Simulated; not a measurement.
**MgCl2 (model structure): convergence and level of theory in optics**

Aim: to see which settings the spectrum of MgCl2 (model structure) depends on, and what each costs. The cell was made here by substitution or stacking, whether or not such a phase is known.

Method: DFT, PBE, plane-wave PAW, default files, scalar-relativistic, independent-particle optical response without local fields.

### 1. The structure

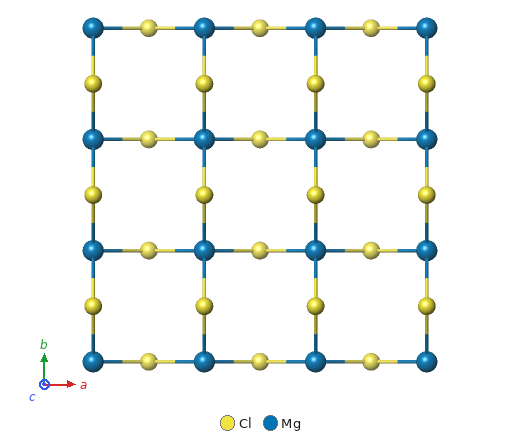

Start, viewed from above; chlorine yellow, magnesium blue. 3×3×1 cells are drawn. Some periodic images of atoms are drawn too.

The cell holds 3 atoms: 2 Cl and 1 Mg. Cell: a = 4.045 Å, b = 4.045 Å, c = 29.505 Å, α = 90.0°, β = 90.0°, γ = 90.0°. All Cd replaced by Mg in a single layer of CdCl2. Vacuum lies along c. The height across the vacuum is the one that the program set for its solve, not the one typed.

### 2. Relaxation

Spectra hang on bond lengths, so the cell is first brought to its minimum.

This step: DFT, PBE, plane-wave PAW, default files, scalar-relativistic, relaxation.

File input.yaml:

```yaml
crystal:
  lattice:
    - [4.04544321, 0.0, 0.0]
    - [0.0, 4.04544321, 0.0]
    - [0.0, 0.0, 18.87485745]
  atoms:
    - { symbol: Cl, position: [0.5, 0.0, 0.42443512] }
    - { symbol: Cl, position: [0.0, 0.5, 0.57556488] }
    - { symbol: Mg, position: [0.0, 0.0, 0.5] }
  periodic: [true, true, false]
kpoints:
  mp_grid: { grid: [7, 7, 1] }
scf:
  occupations: { method: fermi_dirac, width: 0.05 }
hamiltonian:
  xc: pbe
  pseudopotentials: { kind: paw }
output:
  forces: true
  stress: true
relax:
  f_tol: 0.02
  max_steps: 50
  cell: {}
```

On the command line:

```
dft run input.yaml --threads 4 --pin off --max-ram 8192MiB --backend cpu --events-out ev --progress --plain --runs-dir out
```

Numbers of over 12 decimals in the logs are rounded to 6 here.

Output:

```text
[...]
--- Relaxed structure (5 steps of the walk, 5 accepted, 1 SCFs on fresh bases) ---
  F+E_penalty+E_count = -4088.16075133 eV   max|allowed force component| = 6.913e-3 eV/Å   (the final SCF, on the basis selected at the relaxed cell)
  cell:  # Å, volume = 448.4810 Å³
    - [3.898732, 0, 0]
    - [0, 3.898732, 0.0]
    - [0, 0.0, 29.505105]
  atoms:
    - { symbol: Cl, position: [0.500000, 0, 0.274171] }
    - { symbol: Cl, position: [0, 0.500000, 0.365544] }
    - { symbol: Mg, position: [0, 0, 0.319857] }
[key lines of the parts left out:]
SCF converged after 5 iterations
Free energy (F): -4088.160751 eV
Fermi energy:    -5.347454 eV
P = ½ c Tr σ = 0.0326 N/m
```

Run time: 6.9 s. Hardware: 4 threads of Intel Xeon 6975P-C (Granite Rapids), shared host; peak memory 0.69 GiB.

With the open boundary the program solves in a cell lengthened to 29.5 Å along the normal; volumes below are of that cell.

Step by step:

| step | energy less that of the first step (eV) | largest force component (eV/Å) | volume (Å³) |
| --- | --- | --- | --- |
| 1 | 0.0000 | 0.6754 | 482.87 |
| 2 | -0.1102 | 0.1311 | 476.88 |
| 3 | -0.1209 | 0.0462 | 468.81 |
| 4 | -0.1250 | 0.0590 | 462.19 |
| 5 | -0.1291 | 0.0069 | 448.48 |
| 6* | -0.1291 | 0.0069 | 448.48 |

Relaxation steps marked * repeat the geometry before them on a plane-wave basis chosen anew for their cell, so energy and pressure can jump there.

Forces are held to the 8 operations that the run works with; a distortion that breaks them can't arise in this run.

| cell as run | before | after | change |
| --- | --- | --- | --- |
| a (Å) | 4.045 | 3.899 | -3.6 % |
| b (Å) | 4.045 | 3.899 | -3.6 % |

The atoms that moved most (Å, along periodic axes as changes of fractional coordinates times the final cell, across vacuum about the mean position):

| atom | dx | dy | dz | length |
| --- | --- | --- | --- | --- |
| Cl1 | 0.000 | 0.000 | 0.078 | 0.078 |
| Cl2 | 0.000 | 0.000 | -0.078 | 0.078 |

The relaxed structure:

```xyz
3
Lattice="3.8987 0.0000 0.0000 0.0000 3.8987 0.0000 0.0000 0.0000 29.5051" Properties=species:S:1:pos:R:3
Cl    1.9494    0.0000    8.0894
Cl    0.0000    1.9494   10.7854
Mg    0.0000    0.0000    9.4374
```

The relaxation ends with a largest force component of 0.0069 eV/Å.

### 3. Spectrum

With the density converged, the vertical transitions are summed over the zone.

This step: DFT, PBE, plane-wave PAW, default files, scalar-relativistic, independent-particle optical response without local fields.

File input.yaml:

```yaml
crystal:
  lattice:
    - [3.8987323483, 0.0, 0.0]
    - [0.0, 3.8987323483, 0.0]
    - [0.0, 0.0, 17.7]
  atoms:
    - { symbol: Cl, position: [0.5, 0.0, 0.4238429944] }
    - { symbol: Cl, position: [0.0, 0.5, 0.5761570056] }
    - { symbol: Mg, position: [0.0, 0.0, 0.5] }
kpoints:
  mp_grid: { grid: [7, 7, 1] }
scf:
  occupations: { method: fixed }
hamiltonian:
  xc: pbe
  pseudopotentials: { kind: paw }
output:
  optics:
    e_range: [0, 10]
    de: 0.05
    sigma: 0.15
    nscf_kmesh: { grid: [12, 12, 1] }
    bands: { spectra_wanted_up_to: 10 }
```

Output:

```text
[...]
Crystal: 3 atoms, lattice volume = 269.042 Å³
Basis set: ecut = 420 eV, 5291 PW (Γ)
Bands: 16, of which v1, the nominal top of the filled ones, is band 12 counted from 1 (11 counted from 0)
[...]
k-points: 10 of 49
[...]
SCF 1 converged in 9 iterations: F = -4088.160739 eV  dr2 = 7.47e-12
[...]
SCF converged after 9 iterations
Free energy (F): -4088.160739 eV
[...]
Fermi energy:    -5.504158 eV
[...]
(head of the table of spectra)
# eps_inf(xx yy zz) = 1.551595 1.551595 1.531740
# eps_inf_bands = all
# eps_inf_summed_bands(xx yy zz) = 1.505841 1.505841 1.486755
# eps_inf_completed(xx yy zz) = 1.551595 1.551595 1.531740
# k_sum = mesh_cells
# eps2_relative_error = 0.0100
# eps_inf_relative_error = 0.0072
# f_sum_n_eff(xx yy zz) = 10.456209 10.456209 10.540643 of n_electrons = 24.000000
# f_sum_n_eff_momentum_only(xx yy zz) = 13.293647 13.293647 13.452943
# n_bands = 31
# n_bands_set_by = photon_energy
# valid_up_to_ev = 13.965641
# evaluated_top_ev = 90.250000
# all_electron_strengths = true
# band_completion = completed
# lanczos_steps = 10
# wanted_up_to_ev = 10.000000
# change_inside_cells = 0.0018 (estimated)
```

The job ended after 9 s (4 threads; peak memory 0.82 GiB; 33 s of CPU time).

This step gave:

```
static polarisability along x                         : 0.7769 Å
onset (0.5 % absorbance, or the direct gap if higher) : 5.389 eV
strongest absorbance peak                             : 9.208 eV
peak absorbance                                       : 11.23 %
least direct gap on the mesh                          : 5.389 eV
bands summed                                          : 31
spectra valid up to                                   : 13.97 eV
program's estimate of the k-sum error in Im epsilon   : 1 %
electrons in the f-sum                                : 10.46
```

The absorbance of the free sheet, E ∥ x or y has structure finer than the step of the table below, so its rows give means over 0.5 eV, whole bins alone (the curve runs from 0 to 10 eV). Peaks (eV: height): 8.05: 9.37, 9.20: 11.2.

Absorbance of the free sheet, E ∥ x or y against photon energy; means over each step:

| photon energy (eV) | absorbance of the free sheet, E ∥ x or y (%) |
| --- | --- |
| 4.5 | 0 |
| 5.0 | 0.0114 |
| 5.5 | 0.710 |
| 6.0 | 0.893 |
| 6.5 | 1.51 |
| 7.0 | 2.61 |
| 7.5 | 5.14 |
| 8.0 | 8.97 |
| 8.5 | 7.57 |
| 9.0 | 9.11 |
| 9.5 | 7.58 |

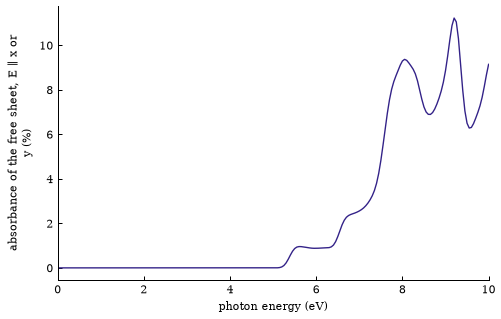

Absorbance of the free sheet, E ∥ x or y against photon energy.

### 4. Functional r2SCAN

r2SCAN is a meta-GGA; through the kinetic-energy density it tends to open gaps somewhat over a GGA.

This step: DFT, r2SCAN, plane-wave PAW, default files, scalar-relativistic, independent-particle optical response without local fields.

input.yaml: that of step 3 with these lines changed.

```diff
@@ -14,3 +14,3 @@
 hamiltonian:
-  xc: pbe
+  xc: r2scan
   pseudopotentials: { kind: paw }
```

Output:

```text
[...]
Crystal: 3 atoms, lattice volume = 269.042 Å³
Basis set: ecut = 500 eV, 6777 PW (Γ), exchange–correlation on 120×120×540 points (64 copies of the dense FFT grid, shifted against one another)
Bands: 16, of which v1, the nominal top of the filled ones, is band 12 counted from 1 (11 counted from 0)
[...]
k-points: 10 of 49
[...]
SCF 1 converged in 8 iterations: F = -4099.553038 eV  dr2 = 6.19e-12
[...]
SCF converged after 8 iterations
Free energy (F): -4099.553038 eV
[...]
Fermi energy:    -5.894113 eV
[...]
(head of the table of spectra)
# eps_inf(xx yy zz) = 1.494343 1.494343 1.476397
# eps_inf_bands = all
# eps_inf_summed_bands(xx yy zz) = 1.441252 1.441252 1.421271
# eps_inf_completed(xx yy zz) = 1.494343 1.494343 1.476397
# k_sum = mesh_cells
# eps2_relative_error = 0.0006
# eps_inf_relative_error = 0.0083
# f_sum_n_eff(xx yy zz) = 10.528730 10.528730 10.495852 of n_electrons = 24.000000
# f_sum_n_eff_momentum_only(xx yy zz) = 12.031449 12.031449 12.015084
# n_bands = 29
# n_bands_set_by = photon_energy
# valid_up_to_ev = 14.074200
# evaluated_top_ev = 93.300000
# all_electron_strengths = true
# band_completion = completed
# lanczos_steps = 10
# wanted_up_to_ev = 10.000000
# change_inside_cells = 0.0013 (estimated)
```

Run time: 17 s. Hardware: 4 threads; peak memory 1.2 GiB; 66 s of CPU time.

Numbers from this step:

| Item | Value |
| --- | --- |
| static polarisability along x | 0.6963 Å |
| onset (0.5 % absorbance, or the direct gap if higher) | 6.176 eV |
| strongest absorbance peak | 8.972 eV |
| peak absorbance | 10.34 % |
| least direct gap on the mesh | 6.176 eV |
| bands summed | 29 |
| spectra valid up to | 14.07 eV |
| program's estimate of the k-sum error in Im epsilon | 0.06 % |
| electrons in the f-sum | 10.53 |

The absorbance of the free sheet has structure finer than the step of the table below, so its rows give means over 1 eV, whole bins alone (the curve runs from 0 to 10 eV). Peaks (eV: height): base run 8.1: 9.37, 9.2: 11.2; functional r2SCAN 8.9: 10.3.

The runs together. The absorbance of the free sheet by photon energy; means over each step:

| photon energy (eV) | base run (%) | functional r2SCAN (%) |
| --- | --- | --- |
| 4 | 0 | 0 |
| 5 | 0.127 | 0 |
| 6 | 0.941 | 0.328 |
| 7 | 2.73 | 1.15 |
| 8 | 8.16 | 4.14 |
| 9 | 8.47 | 8.37 |

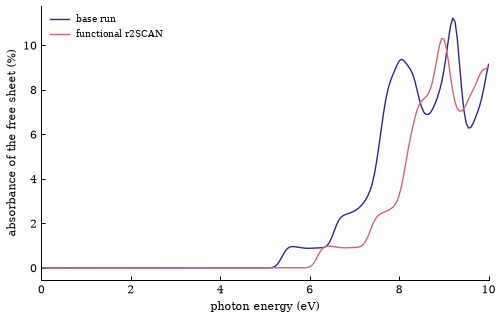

Absorbance of the free sheet against photon energy.

The static polarisability goes from 0.777 to 0.696 Å, the least direct gap goes from 5.39 to 6.18 eV and the onset goes from 5.39 to 6.18 eV, at 1.9 times the base run's time.

### 5. What came out

```
static polarisability along x                         : 0.777 Å
onset (0.5 % absorbance, or the direct gap if higher) : 5.39 eV
strongest absorbance peak                             : 9.21 eV
peak absorbance                                       : 11.2 %
```

In words: The static polarisability moves in “functional r2SCAN” (-10 %). In the base run the highest peak of the absorbance is 11.2 % of normally incident light, at 9.21 eV (E ∥ x, up to 10 eV). Excitons and phonon-assisted transitions are missing, and so are local fields; PBE gaps are as a rule too small, which pulls the onset down and the polarisability up. In the base run ε includes the program's bounded estimate of what the bands above those summed add. In the base run the cell is 17.7 Å high, and the in-plane polarisability is (ε − 1) times that height over 4π; a run in another cell uses its own height.

[Logs are printed without paths, hosts, clocks, repeated set-up lines and the standing remarks that a program may print on its own settings, such as how far it seeks lower states.]

[Hosts, paths, dates, database ids (printed as entryN), source tags and the programs' standing remarks are cut or masked in the printed files.]
